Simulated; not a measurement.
**Si: geometry relaxation (part 1 of 5)**

System: Si (17 atoms in the cell).
Method: DFT PBE, scalar-relativistic, plane waves, PAW, spin-polarised.

The structure derives from an entry of the Crystallography Open Database. It belongs to a series of runs on one base structure; here: cluster of 17 atoms cut as a sphere about point 0.22 0.01 0.23, atoms shaken. Figures and captions count atoms from 1; the log counts them from 0 in places.

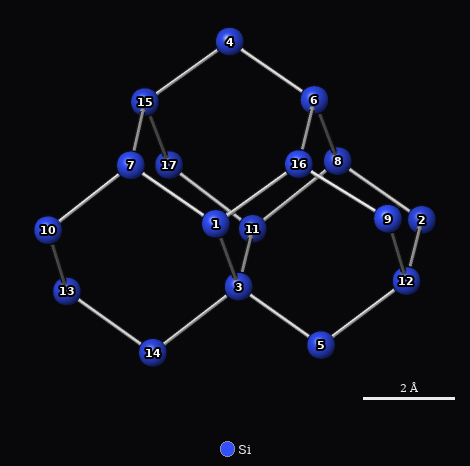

Figure 1. The structure as given in the input (ball-and-stick view of the molecule without its box, seen on its broad side; atoms are numbered from 1 in the order of the input). An atom can appear more than once, as a periodic image.

## Summary

```csv
quantity,value
outcome,converged
electrons treated,68
free energy,−10795.0942 eV
Fermi energy,−3.386 eV
gap on the k-point mesh,1.26 eV
net moment of the cell,0.00 μB
integrated absolute moment,0.00 μB
final volume,4129.16 Å³
largest force (length of the vector) at the end,0.027 eV/Å
hardware,"4 threads of Intel Xeon (Granite Rapids), 32 GiB of memory available, shared host"
wall time,12 min (CPU time 46 min)
peak memory,2.9 GiB
```

The electronic state found may not be the lowest one. Notes on the run: a screening estimate came out negative during mixing; some starting moments were not kept; the exchange-correlation potential is rough where the density is thin.

## The input
```yaml
crystal:
  lattice:
    - [15.3, 0.0, 0.0]
    - [0.0, 15.6, 0.0]
    - [0.0, 0.0, 17.3]
  atoms:
    - { symbol: Si, position: [0.4590703964, 0.4579156676, 0.4215421854], spin: 0.4 }
    - { symbol: Si, position: [0.4578536199, 0.4574535681, 0.7348111541], spin: 0.4 }
    - { symbol: Si, position: [0.5438469061, 0.3687680735, 0.50179936], spin: 0.4 }
    - { symbol: Si, position: [0.5458309461, 0.7176108213, 0.4993843359], spin: 0.4 }
    - { symbol: Si, position: [0.4577609898, 0.2824000518, 0.5761974111], spin: 0.4 }
    - { symbol: Si, position: [0.4533106998, 0.6311891402, 0.5735648711], spin: 0.4 }
    - { symbol: Si, position: [0.5459078412, 0.5445811621, 0.3438035947], spin: 0.4 }
    - { symbol: Si, position: [0.5438255103, 0.5443294762, 0.6577927769], spin: 0.4 }
    - { symbol: Si, position: [0.2760116765, 0.4582036852, 0.5800799539], spin: 0.4 }
    - { symbol: Si, position: [0.6335906927, 0.4557675879, 0.2649114946], spin: 0.4 }
    - { symbol: Si, position: [0.6340738733, 0.4515450011, 0.5768837744], spin: 0.4 }
    - { symbol: Si, position: [0.3678722323, 0.3699154599, 0.6578657793], spin: 0.4 }
    - { symbol: Si, position: [0.7244277687, 0.3690766775, 0.3425645544], spin: 0.4 }
    - { symbol: Si, position: [0.6353990704, 0.278416534, 0.4204501819], spin: 0.4 }
    - { symbol: Si, position: [0.6359934495, 0.6350849436, 0.4188677394], spin: 0.4 }
    - { symbol: Si, position: [0.3645947731, 0.5394259916, 0.4969001308], spin: 0.4 }
    - { symbol: Si, position: [0.7242209595, 0.5457202514, 0.5030935191], spin: 0.4 }
basis:
  ecutwfc: 420
kpoints:
  mp_grid: { grid: [1, 1, 1] }
hamiltonian:
  xc: pbe
scf:
  occupations: { method: gaussian, width: 0.05 }
  lower_state_search: "off"
output:
  forces: true
  eigenvalues: true
  populations: true
  write_density: true
  write_potential: true
  elf: true
  volumetric_format: npy
magnetization:
  spin_polarized: true
relax:
  adjacent_minimum: "off"
  f_tol: 0.03
  max_steps: 40
```

Launched with:
```bash
dft run input.yaml --threads 4 --pin off --max-ram 11264MiB --backend cpu --events-out ev --progress --plain --runs-dir out
```

## The program's output
```
Engine: dft, x86_64-unknown-linux-gnu
Pseudopotentials: kind: paw
Pseudopotential: Si, paw, valence charge 4, recommended cutoff 420 eV (normal), Si.paw
Functional definition: PBE
  parameter kappa = 0.804
  parameter beta = 0.06672455060314922
  exchange = pbe_x(kappa = kappa, mu = beta*pi^2/3)
  correlation = pbe_c(beta = beta)
Crystal: 17 atoms, lattice volume = 4129.164 Å³
Basis set: ecut = 420 eV, 80751 PW (Γ), exchange–correlation on 216×216×240 points (8 copies of the dense FFT grid, shifted against one another)
Bands: 55, of which v1, the nominal top of the filled ones, is band 34 counted from 1 (33 counted from 0)
Symmetry: 1 space group operations
Space group: P1 (ITA 1), of the structure as read, at distance tolerance 1.6e-4 Å
Magnetic group: BNS 1.1 (UNI 1), of the structure as read, at distance tolerance 1.6e-4 Å
k-points: 1
Non-local potential: Si, projectors of the file, l = 0: 2, l = 1: 2, l = 2: 2
PAW form: soft (Blöchl's): semilocal exchange-correlation on the pseudo side does not see the compensation charge
PAW one-centre angular grid: Si, 110 points (default); XC on 64 Gauss nodes
Initial density: superposition of atomic densities (neutral atoms: chi_scale 0, normalization atom)
Starting moments: Σ|m| = 6.8 μB on 17 of 17 sites
Initial wavefunctions: pseudopotential atomic-orbital guess
Functional: x = pbe(κ = 0.804, μ = 0.2195149727645171), c = pbe(β = 0.06672455060314922)
SCF iter   1: F=—  HF=-10787.775462 eV  |F-HF|=—  |Δ(HF+E_count)|=         —  Δρ=6.57e-3 (↑5.21e-3 ↓6.57e-3)  dr2=1.13e1  dr2_m=1.95e-1  M=2.159 μB ∫|m|=2.168 μB  β_m=0.30  ethr=3.10e-3  ⟨swp⟩=9.0  Hψ=644  notcnv=0  defer=6
preconditioner: auto → Resta (q_TF=auto, 1.376 Å⁻¹)  ε∞=1.6  [insulator: Δε(μ)=0.088 eV  Ē_g=5.672 eV  σ=0.050 eV  W_gap=0.78  n_scr=186 (ndim 8)  ℏωp=4.4 eV  f_vac=0.767  D(μ)=14.64/eV (n_scr^D=28)  ε∞_Penn≈1.6  vacuum switching on, ρ_ref=2.3e-3 e/Å³]
spin=Collinear: Resta preconditioning applied to the charge; magnetization (m = ρ↑ − ρ↓) channel mixes plain (no charge-response kernel on spin).
SCF iter   2: F=—  HF=-10785.773674 eV  |F-HF|=—  |Δ(HF+E_count)|=    2.00e0  Δρ=4.06e-3 (↑3.42e-3 ↓4.06e-3)  dr2=3.23e0  dr2_m=9.42e-2  M=2.272 μB ∫|m|=2.281 μB  β_m=0.30  ethr=3.10e-3  ⟨swp⟩=3.0  Hψ=248  notcnv=0  defer=21
preconditioner: auto → none  [metal: Δε(μ)=0.029 eV  Ē_g=6.087 eV  σ=0.050 eV  W_gap=0.32  n_scr=186 (ndim 8)  ℏωp=4.7 eV  f_vac=0.773  D(μ)=31.90/eV (n_scr^D=118)]
SCF iter   3: F=—  HF=-10785.717680 eV  |F-HF|=—  |Δ(HF+E_count)|=   5.60e-2  Δρ=3.13e-3 (↑2.82e-3 ↓3.13e-3)  dr2=5.48e0  dr2_m=7.18e-2  M=1.697 μB ∫|m|=1.734 μB  β_m=0.30  ethr=3.10e-3  ⟨swp⟩=3.0  Hψ=164  notcnv=0  defer=21
SCF iter   4: F=—  HF=-10785.530109 eV  |F-HF|=—  |Δ(HF+E_count)|=   1.88e-1  Δρ=2.34e-3 (↑2.34e-3 ↓1.96e-3)  dr2=4.43e0  dr2_m=3.75e-2  M=2.018 μB ∫|m|=2.048 μB  β_m=0.30  ethr=3.10e-3  ⟨swp⟩=3.0  Hψ=150  notcnv=0  defer=21
SCF iter   5: F=—  HF=-10785.347463 eV  |F-HF|=—  |Δ(HF+E_count)|=   1.83e-1  Δρ=1.44e-3 (↑1.44e-3 ↓1.34e-3)  dr2=1.16e0  dr2_m=2.54e-2  M=1.575 μB ∫|m|=1.659 μB  β_m=0.30  ethr=3.10e-3  ⟨swp⟩=3.0  Hψ=139  notcnv=0  defer=21
SCF iter   6: F=—  HF=-10785.295079 eV  |F-HF|=—  |Δ(HF+E_count)|=   5.24e-2  Δρ=9.06e-4 (↑9.06e-4 ↓8.78e-4)  dr2=3.38e-1  dr2_m=1.63e-2  M=1.254 μB ∫|m|=1.384 μB  β_m=0.30  ethr=1.71e-3  ⟨swp⟩=1.0  Hψ=128  notcnv=0  defer=21
SCF iter   7: F=—  HF=-10785.284703 eV  |F-HF|=—  |Δ(HF+E_count)|=   1.04e-2  Δρ=6.76e-4 (↑6.76e-4 ↓5.97e-4)  dr2=6.15e-2  dr2_m=1.11e-2  M=1.062 μB ∫|m|=1.234 μB  β_m=0.30  ethr=4.97e-4  ⟨swp⟩=2.0  Hψ=113  notcnv=0  defer=21
SCF iter   8: F=—  HF=-10785.293361 eV  |F-HF|=—  |Δ(HF+E_count)|=   8.66e-3  Δρ=4.94e-4 (↑4.94e-4 ↓4.44e-4)  dr2=4.90e-2  dr2_m=6.11e-3  M=1.011 μB ∫|m|=1.206 μB  β_m=0.30  ethr=9.04e-5  ⟨swp⟩=2.5  Hψ=125  notcnv=0  defer=21
SCF iter   9: F=—  HF=-10785.297388 eV  |F-HF|=—  |Δ(HF+E_count)|=   4.03e-3  Δρ=4.10e-4 (↑4.10e-4 ↓4.02e-4)  dr2=2.65e-2  dr2_m=5.09e-3  M=0.811 μB ∫|m|=1.052 μB  β_m=0.30  ethr=7.21e-5  ⟨swp⟩=1.5  Hψ=98  notcnv=0  defer=21
SCF iter  10: F=—  HF=-10785.302039 eV  |F-HF|=—  |Δ(HF+E_count)|=   4.65e-3  Δρ=3.04e-4 (↑3.04e-4 ↓3.04e-4)  dr2=2.50e-2  dr2_m=2.87e-3  M=0.778 μB ∫|m|=1.027 μB  β_m=0.30  ethr=3.89e-5  ⟨swp⟩=2.0  Hψ=115  notcnv=0  defer=21
SCF iter  11: F=—  HF=-10785.304824 eV  |F-HF|=—  |Δ(HF+E_count)|=   2.79e-3  Δρ=2.94e-4 (↑2.93e-4 ↓2.94e-4)  dr2=1.78e-2  dr2_m=2.68e-3  M=0.626 μB ∫|m|=0.910 μB  β_m=0.30  ethr=3.67e-5  ⟨swp⟩=1.5  Hψ=90  notcnv=0  defer=21
Mixer restart at iter 11: flushing history
spin-set hold released at iteration 11 (site moments contracting): the magnetisation degrees of freedom join the quasi-Newton model from the next iteration; the mixer history was flushed
SCF iter  12: F=—  HF=-10785.317008 eV  |F-HF|=—  |Δ(HF+E_count)|=   1.22e-2  Δρ=3.27e-4 (↑3.27e-4 ↓3.25e-4)  dr2=1.56e-1  dr2_m=1.24e-3  M=0.653 μB ∫|m|=0.922 μB  β_m=0.30  ethr=2.61e-5  ⟨swp⟩=2.5  Hψ=160  notcnv=0  defer=21
SCF iter  13: F=—  HF=-10785.307729 eV  |F-HF|=—  |Δ(HF+E_count)|=   9.28e-3  Δρ=2.48e-4 (↑2.48e-4 ↓2.48e-4)  dr2=9.20e-3  dr2_m=1.95e-3  M=0.526 μB ∫|m|=0.828 μB  β_m=0.23  ethr=2.61e-5  ⟨swp⟩=2.0  Hψ=122  notcnv=0  defer=21
SCF iter  14: F=—  HF=-10785.311362 eV  |F-HF|=—  |Δ(HF+E_count)|=   3.63e-3  Δρ=2.24e-4 (↑2.24e-4 ↓2.23e-4)  dr2=1.90e-2  dr2_m=1.33e-3  M=0.459 μB ∫|m|=0.771 μB  β_m=0.06  ethr=1.35e-5  ⟨swp⟩=3.0  Hψ=135  notcnv=0  defer=19
SCF iter  15: F=—  HF=-10785.312660 eV  |F-HF|=—  |Δ(HF+E_count)|=   1.30e-3  Δρ=1.65e-4 (↑1.65e-4 ↓1.65e-4)  dr2=1.14e-3  dr2_m=8.87e-4  M=0.356 μB ∫|m|=0.700 μB  β_m=0.11  ethr=1.35e-5  ⟨swp⟩=1.5  Hψ=103  notcnv=0  defer=19
SCF iter  16: F=—  HF=-10785.316504 eV  |F-HF|=—  |Δ(HF+E_count)|=   3.84e-3  Δρ=1.20e-4 (↑1.20e-4 ↓1.20e-4)  dr2=2.85e-4  dr2_m=5.20e-4  M=0.193 μB ∫|m|=0.627 μB  β_m=0.22  ethr=1.67e-6  ⟨swp⟩=2.0  Hψ=159  notcnv=0  defer=19
SCF iter  17: F=—  HF=-10785.317144 eV  |F-HF|=—  |Δ(HF+E_count)|=   6.39e-4  Δρ=1.20e-4 (↑1.20e-4 ↓1.15e-4)  dr2=3.85e-4  dr2_m=4.84e-4  M=0.178 μB ∫|m|=0.622 μB  β_m=0.28  ethr=4.19e-7  ⟨swp⟩=2.0  Hψ=142  notcnv=0  defer=19
SCF iter  18: F=—  HF=-10785.319033 eV  |F-HF|=—  |Δ(HF+E_count)|=   1.89e-3  Δρ=1.07e-4 (↑1.07e-4 ↓1.03e-4)  dr2=6.17e-4  dr2_m=3.92e-4  M=0.126 μB ∫|m|=0.642 μB  β_m=0.26  ethr=4.19e-7  ⟨swp⟩=2.0  Hψ=160  notcnv=0  defer=19
SCF iter  19: F=—  HF=-10785.321004 eV  |F-HF|=—  |Δ(HF+E_count)|=   1.97e-3  Δρ=1.04e-4 (↑9.28e-5 ↓1.04e-4)  dr2=5.81e-4  dr2_m=3.46e-4  M=0.074 μB ∫|m|=0.702 μB  β_m=0.31  ethr=4.19e-7  ⟨swp⟩=3.0  Hψ=226  notcnv=0  defer=19
SCF iter  20: F=—  HF=-10785.323013 eV  |F-HF|=—  |Δ(HF+E_count)|=   2.01e-3  Δρ=9.94e-5 (↑9.02e-5 ↓9.94e-5)  dr2=2.30e-4  dr2_m=3.25e-4  M=0.046 μB ∫|m|=0.806 μB  β_m=0.58  ethr=4.19e-7  ⟨swp⟩=3.0  Hψ=226  notcnv=0  defer=19
SCF iter  21: F=—  HF=-10785.324361 eV  |F-HF|=—  |Δ(HF+E_count)|=   1.35e-3  Δρ=1.13e-4 (↑1.13e-4 ↓9.67e-5)  dr2=2.30e-3  dr2_m=3.39e-4  M=0.039 μB ∫|m|=0.886 μB  β_m=0.36  ethr=3.38e-7  ⟨swp⟩=2.0  Hψ=160  notcnv=0  defer=19  recentre
SCF iter  22: F=—  HF=-10785.324561 eV  |F-HF|=—  |Δ(HF+E_count)|=   2.00e-4  Δρ=1.10e-4 (↑9.08e-5 ↓1.10e-4)  dr2=9.10e-4  dr2_m=3.57e-4  M=0.037 μB ∫|m|=0.910 μB  β_m=0.11  ethr=3.38e-7  ⟨swp⟩=2.0  Hψ=141  notcnv=0  defer=20
SCF iter  23: F=—  HF=-10785.325496 eV  |F-HF|=—  |Δ(HF+E_count)|=   9.35e-4  Δρ=1.04e-4 (↑9.51e-5 ↓1.04e-4)  dr2=1.17e-4  dr2_m=3.69e-4  M=0.034 μB ∫|m|=0.978 μB  β_m=0.46  ethr=3.38e-7  ⟨swp⟩=2.5  Hψ=158  notcnv=0  defer=20
SCF iter  24: F=—  HF=-10785.325946 eV  |F-HF|=—  |Δ(HF+E_count)|=   4.51e-4  Δρ=1.01e-4 (↑9.90e-5 ↓1.01e-4)  dr2=7.59e-5  dr2_m=3.75e-4  M=0.035 μB ∫|m|=1.012 μB  β_m=0.73  ethr=1.72e-7  ⟨swp⟩=2.0  Hψ=156  notcnv=0  defer=20
SCF iter  25: F=—  HF=-10785.326989 eV  |F-HF|=—  |Δ(HF+E_count)|=   1.04e-3  Δρ=1.04e-4 (↑9.98e-5 ↓1.04e-4)  dr2=1.40e-4  dr2_m=3.84e-4  M=0.030 μB ∫|m|=1.084 μB  β_m=0.45  ethr=1.12e-7  ⟨swp⟩=2.0  Hψ=160  notcnv=0  defer=20
SCF iter  26: F=—  HF=-10785.328589 eV  |F-HF|=—  |Δ(HF+E_count)|=   1.60e-3  Δρ=1.05e-4 (↑9.77e-5 ↓1.05e-4)  dr2=1.16e-4  dr2_m=3.78e-4  M=0.024 μB ∫|m|=1.194 μB  β_m=0.93  ethr=1.12e-7  ⟨swp⟩=4.0  Hψ=236  notcnv=0  defer=20
SCF iter  27: F=—  HF=-10785.330019 eV  |F-HF|=—  |Δ(HF+E_count)|=   1.43e-3  Δρ=1.01e-4 (↑9.73e-5 ↓1.01e-4)  dr2=4.31e-4  dr2_m=3.53e-4  M=0.018 μB ∫|m|=1.288 μB  β_m=0.19  ethr=1.12e-7  ⟨swp⟩=3.5  Hψ=227  notcnv=0  defer=20
SCF iter  28: F=—  HF=-10785.331136 eV  |F-HF|=—  |Δ(HF+E_count)|=   1.12e-3  Δρ=9.95e-5 (↑8.92e-5 ↓9.95e-5)  dr2=1.64e-4  dr2_m=3.27e-4  M=0.016 μB ∫|m|=1.368 μB  β_m=0.86  ethr=1.12e-7  ⟨swp⟩=3.0  Hψ=220  notcnv=0  defer=20
SCF iter  29: F=—  HF=-10785.334099 eV  |F-HF|=—  |Δ(HF+E_count)|=   2.96e-3  Δρ=8.36e-5 (↑8.05e-5 ↓8.36e-5)  dr2=8.29e-4  dr2_m=2.26e-4  M=0.009 μB ∫|m|=1.589 μB  β_m=0.06  ethr=1.12e-7  ⟨swp⟩=3.0  Hψ=226  notcnv=0  defer=20
SCF iter  30: F=—  HF=-10785.334827 eV  |F-HF|=—  |Δ(HF+E_count)|=   7.27e-4  Δρ=7.41e-5 (↑6.69e-5 ↓7.41e-5)  dr2=4.42e-5  dr2_m=1.84e-4  M=0.007 μB ∫|m|=1.659 μB  β_m=0.57  ethr=1.12e-7  ⟨swp⟩=3.0  Hψ=226  notcnv=0  defer=20
SCF iter  31: F=—  HF=-10785.337218 eV  |F-HF|=—  |Δ(HF+E_count)|=   2.39e-3  Δρ=9.32e-5 (↑9.32e-5 ↓6.53e-5)  dr2=7.63e-4  dr2_m=2.15e-4  M=0.002 μB ∫|m|=2.133 μB  β_m=0.61  ethr=6.51e-8  ⟨swp⟩=4.0  Hψ=276  notcnv=0  defer=20  recentre
SCF iter  32: F=—  HF=-10785.337374 eV  |F-HF|=—  |Δ(HF+E_count)|=   1.56e-4  Δρ=7.27e-5 (↑5.04e-5 ↓7.27e-5)  dr2=8.79e-4  dr2_m=1.28e-4  M=0.004 μB ∫|m|=1.948 μB  β_m=0.65  ethr=6.51e-8  ⟨swp⟩=3.0  Hψ=248  notcnv=0  defer=20
SCF iter  33: F=—  HF=-10785.338185 eV  |F-HF|=—  |Δ(HF+E_count)|=   8.11e-4  Δρ=7.85e-5 (↑7.64e-5 ↓7.85e-5)  dr2=2.98e-3  dr2_m=1.64e-4  M=0.002 μB ∫|m|=2.150 μB  β_m=0.49  ethr=6.51e-8  ⟨swp⟩=4.0  Hψ=263  notcnv=0  defer=20  recentre
SCF iter  34: F=—  HF=-10785.337984 eV  |F-HF|=—  |Δ(HF+E_count)|=   2.01e-4  Δρ=6.48e-5 (↑6.48e-5 ↓6.18e-5)  dr2=7.93e-4  dr2_m=1.28e-4  M=0.004 μB ∫|m|=1.998 μB  β_m=0.32  ethr=6.51e-8  ⟨swp⟩=4.0  Hψ=250  notcnv=0  defer=20
SCF iter  35: F=—  HF=-10785.339155 eV  |F-HF|=—  |Δ(HF+E_count)|=   1.17e-3  Δρ=7.89e-5 (↑7.89e-5 ↓5.79e-5)  dr2=1.12e-3  dr2_m=1.51e-4  M=0.004 μB ∫|m|=2.095 μB  β_m=0.13  ethr=6.51e-8  ⟨swp⟩=3.0  Hψ=226  notcnv=0  defer=20
SCF iter  36: F=—  HF=-10785.340118 eV  |F-HF|=—  |Δ(HF+E_count)|=   9.63e-4  Δρ=7.36e-5 (↑7.36e-5 ↓6.40e-5)  dr2=3.40e-4  dr2_m=1.66e-4  M=0.005 μB ∫|m|=2.170 μB  β_m=0.21  ethr=6.51e-8  ⟨swp⟩=3.0  Hψ=226  notcnv=0  defer=20
SCF iter  37: F=—  HF=-10785.340975 eV  |F-HF|=—  |Δ(HF+E_count)|=   8.57e-4  Δρ=6.40e-5 (↑6.40e-5 ↓5.93e-5)  dr2=1.32e-4  dr2_m=1.35e-4  M=0.003 μB ∫|m|=2.310 μB  β_m=0.30  ethr=6.51e-8  ⟨swp⟩=3.0  Hψ=225  notcnv=0  defer=20
SCF iter  38: F=—  HF=-10785.341050 eV  |F-HF|=—  |Δ(HF+E_count)|=   7.45e-5  Δρ=6.23e-5 (↑6.23e-5 ↓5.64e-5)  dr2=6.90e-5  dr2_m=1.28e-4  M=0.003 μB ∫|m|=2.294 μB  β_m=0.65  ethr=6.51e-8  ⟨swp⟩=2.0  Hψ=176  notcnv=0  defer=20
SCF iter  39: F=—  HF=-10785.342130 eV  |F-HF|=—  |Δ(HF+E_count)|=   1.08e-3  Δρ=5.34e-5 (↑5.34e-5 ↓5.29e-5)  dr2=5.54e-4  dr2_m=8.93e-5  M=0.003 μB ∫|m|=2.356 μB  β_m=0.17  ethr=6.51e-8  ⟨swp⟩=3.0  Hψ=225  notcnv=0  defer=20  recentre
SCF iter  40: F=—  HF=-10785.341673 eV  |F-HF|=—  |Δ(HF+E_count)|=   4.57e-4  Δρ=5.45e-5 (↑5.45e-5 ↓5.04e-5)  dr2=1.59e-5  dr2_m=1.02e-4  M=0.003 μB ∫|m|=2.359 μB  β_m=0.78  ethr=6.51e-8  ⟨swp⟩=4.5  Hψ=225  notcnv=0  defer=20
SCF iter  41: F=—  HF=-10785.342952 eV  |F-HF|=—  |Δ(HF+E_count)|=   1.28e-3  Δρ=5.78e-5 (↑5.78e-5 ↓4.23e-5)  dr2=1.43e-3  dr2_m=6.40e-5  M=0.002 μB ∫|m|=2.472 μB  β_m=0.31  ethr=2.34e-8  ⟨swp⟩=33.0  Hψ=1542  notcnv=0  recentre
SCF iter  42: F=—  HF=-10785.342858 eV  |F-HF|=—  |Δ(HF+E_count)|=   9.32e-5  Δρ=3.86e-5 (↑3.86e-5 ↓3.59e-5)  dr2=7.78e-5  dr2_m=5.01e-5  M=0.002 μB ∫|m|=2.473 μB  β_m=0.55  ethr=2.34e-8  ⟨swp⟩=3.5  Hψ=193  notcnv=0
SCF iter  43: F=—  HF=-10785.343638 eV  |F-HF|=—  |Δ(HF+E_count)|=   7.80e-4  Δρ=3.61e-5 (↑3.61e-5 ↓3.24e-5)  dr2=7.53e-4  dr2_m=2.03e-5  M=0.002 μB ∫|m|=2.574 μB  β_m=0.37  ethr=2.34e-8  ⟨swp⟩=4.0  Hψ=274  notcnv=0  recentre
iter 44 did not close the SCF: its close was put off for a magnetic moment that had not settled (scf_convergence_deferred on its scf_iter line)
SCF iter  44: F=-10785.343678 eV  HF=-10785.343665 eV  |F-HF|=1.22e-5  |Δ(HF+E_count)|=   2.73e-5  Δρ=1.71e-5 (↑1.71e-5 ↓1.46e-5)  dr2=1.63e-5  dr2_m=8.75e-6  M=0.002 μB ∫|m|=2.521 μB  β_m=0.47  ethr=2.34e-8  ⟨swp⟩=21.0  Hψ=1277  notcnv=0
iter 45 did not close the SCF: its close was put off for a magnetic moment that had not settled (scf_convergence_deferred on its scf_iter line)
SCF iter  45: F=-10785.343698 eV  HF=-10785.343699 eV  |F-HF|=7.23e-7  |Δ(HF+E_count)|=   3.37e-5  Δρ=1.31e-5 (↑1.31e-5 ↓1.28e-5)  dr2=1.93e-5  dr2_m=5.63e-6  M=0.002 μB ∫|m|=2.504 μB  β_m=0.45  ethr=2.34e-8  ⟨swp⟩=15.0  Hψ=1010  notcnv=0
iter 46 did not close the SCF: its close was put off for a magnetic moment that had not settled (scf_convergence_deferred on its scf_iter line)
SCF iter  46: F=-10785.343727 eV  HF=-10785.343729 eV  |F-HF|=1.55e-6  |Δ(HF+E_count)|=   2.95e-5  Δρ=1.16e-5 (↑1.16e-5 ↓1.08e-5)  dr2=1.55e-5  dr2_m=4.24e-6  M=0.002 μB ∫|m|=2.511 μB  β_m=0.48  ethr=2.34e-8  ⟨swp⟩=13.5  Hψ=980  notcnv=0
SCF iter  47: F=—  HF=-10785.343750 eV  |F-HF|=—  |Δ(HF+E_count)|=   2.16e-5  Δρ=1.12e-5 (↑8.70e-6 ↓1.12e-5)  dr2=3.54e-5  dr2_m=2.71e-6  M=0.002 μB ∫|m|=2.508 μB  β_m=0.36  ethr=2.27e-8  ⟨swp⟩=2.5  Hψ=159  notcnv=0
```
